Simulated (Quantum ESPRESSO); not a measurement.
# SrFeO3: energy over the lowest against total spin moment, fitted and tested on a withheld row

System: SrFeO3, 1 Sr, 1 Fe and 3 O in the cell, space group Pm-3m. Cell as run: a = 3.829, b = 3.829, c = 3.829 Å, angles 90.0, 90.0, 90.0°, 5 atoms. From the study “SrFeO3: energy against a fixed spin moment”.

Method: PBE with U = 5.62 eV on Fe d; plane waves with GBRV 1.5 PBE potentials (Quantum ESPRESSO 7.5). Settings shared by all rows: cutoff 544.23 eV, 6×6×6 k-mesh, fermi-dirac occupations, smearing width 0.136 eV. The cell holds one seeded atom, so opposed orders, which may lie lower, cannot form in it.

Computed values, one withheld:

```
total spin moment (μB a cell)  energy over the lowest (meV a cell)
                            0                                 2827
                         0.56                                 2677
                        1.119                                 2448
                        1.679                                 2195
                        2.239                                 1661
                        2.798                                 1095
                        3.358                                  559
                        3.918                                   66
                       4.1458                                    0
                        4.477                                   36
                        5.037                                  270
                        5.597                                    ?
```

Q: Choose a law, fit it, and give the withheld energy over the lowest (total spin moment = 5.597 μB a cell).

**Law.** Time reversal makes the energy at fixed moment even in the moment, so it is expanded as a Landau series in M². In symbols, E = c0 + c2 M² + c4 M⁴ + c6 M⁶, with energy over the lowest in meV a cell.

**Fit.** Least squares on 11 rows gives c0 = 2796.42, c2 = -247.1, c4 = 3.0899 and c6 = 0.10863.

```
total spin moment (μB a cell)  computed     fit  computed − fit
                            0      2827  2796.4            30.6
                         0.56      2677  2719.2           -42.2
                        1.119      2448  2492.1           -44.1
                        1.679      2195  2126.8            68.2
                        2.239      1661  1649.0            12.0
                        2.798      1095  1103.4            -8.4
                        3.358       559   558.7             0.3
                        3.918        66   124.3           -58.3
                       4.1458         0    13.7           -13.7
                        4.477        36   -40.3            76.3
                        5.037       270   290.3           -20.3
```

The fit has a minimum at M = 4.43 μB a cell. 

**Prediction.** At total spin moment = 5.597 μB a cell the law predicts 1427.4 meV a cell. The computed value is 696 meV a cell, 731.4 below the prediction (51.2 % of it). The row lies beyond the fitted rows, so this is an extrapolation. The miss is 17 times the rms residual of the fit, 41.9.

So the prediction fails: the law follows the fitted rows but not this one.

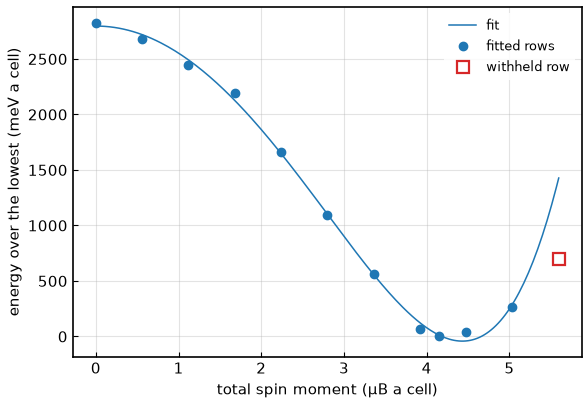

The rows, the fitted law and the withheld row.

Wall times in the study that this comes from, which may hold more runs than are used here (Quantum ESPRESSO's pw.x, SCF, PBE+U, spin-polarised, SrFeO3, 5 atoms, k-mesh 6×6×6, cutoff 544.2 eV): 12 runs, 42 to 71 s each, on 2 MPI ranks of AMD EPYC 7R43 (Zen 3), shared host.

[Logs and program files are shortened in this print: banners, set-up blocks, solver, clock and traceback lines can be left out without a mark of their own.]

[Logs are printed without paths, hosts, clocks, repeated set-up lines and the standing remarks that a program may print on its own settings, such as how far it seeks lower states.]

[Hosts, paths, dates, database ids (printed as entryN), source tags and the programs' standing remarks are cut or masked in the printed files.]

[Where a cell is said to come from a database of computed structures, the database is the Materials Project.]
